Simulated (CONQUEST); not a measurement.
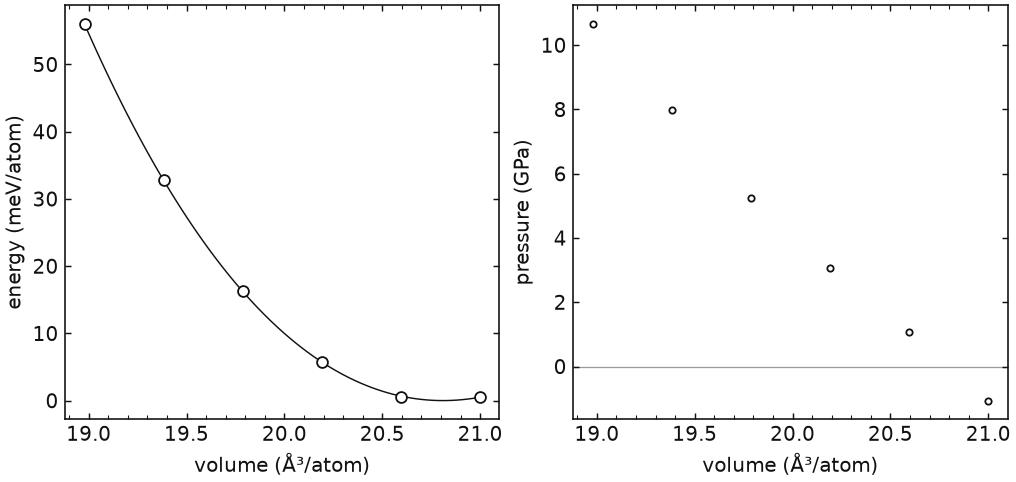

The plot gives the computed energy and pressure against volume for Y₂BiO₂, space group I4/mmm (No. 139).

Starting cell:
```yaml
crystal:
  lattice:
    - [3.87122, 0.00000, 0.00000]
    - [0.00000, 3.87122, 0.00000]
    - [0.00000, 0.00000, 13.47262]
  atoms:
    - { symbol: Bi, position: [0.00000, 0.00000, 0.00000] }
    - { symbol: Bi, position: [0.50000, 0.50000, 0.50000] }
    - { symbol: Y, position: [0.00000, 0.00000, 0.33158] }
    - { symbol: Y, position: [0.50000, 0.50000, 0.83158] }
    - { symbol: Y, position: [0.00000, 0.00000, 0.66842] }
    - { symbol: Y, position: [0.50000, 0.50000, 0.16842] }
    - { symbol: O, position: [0.00000, 0.50000, 0.75000] }
    - { symbol: O, position: [0.50000, 0.00000, 0.25000] }
    - { symbol: O, position: [0.00000, 0.50000, 0.25000] }
    - { symbol: O, position: [0.50000, 0.00000, 0.75000] }
```

Calculation (CONQUEST 1.3): DFT in numerical atomic orbitals with pseudopotentials, no spin polarisation; energies at scaled volumes of the given cell, shape and fractions fixed, counted from the fit's minimum, third-order Birch-Murnaghan fit. Level: PBE.

- k mesh: 7×7×2
- occupations: Fermi–Dirac
- smearing width: 0.05 eV
- potentials: PseudoDojo NC PBE
- program settings: basis DZP, grid points 48,48,144

How stiff is the solid, and where is its volume at rest?

A third-order Birch–Murnaghan fit gives V0 = 20.81 Å³/atom, B0 = 94.6 GPa and B′ = 4.3.

What does the pressure do across the range?

It falls from 10.66 GPa at volume 18.98 Å³/atom to −1.06 GPa at 21.00 Å³/atom, and changes sign near 20.80 Å³/atom.

Caveats: spin-orbit coupling left out, heavy elements; shape and atomic fractions are frozen while scaling, which makes layered, chain and framework solids too stiff.

The computed values:

```csv
volume (Å³/atom),energy (meV/atom),pressure (GPa)
18.98,56.02,10.66
19.38,32.75,7.98
19.79,16.27,5.25
20.19,5.81,3.06
20.59,0.61,1.07
21.00,0.51,-1.06
```

Time and hardware: the PBE equation of state behind this took 37 min of wall time on one thread of Intel Xeon Platinum 8488C (Sapphire Rapids). The host was shared with other jobs, which can slow a run.
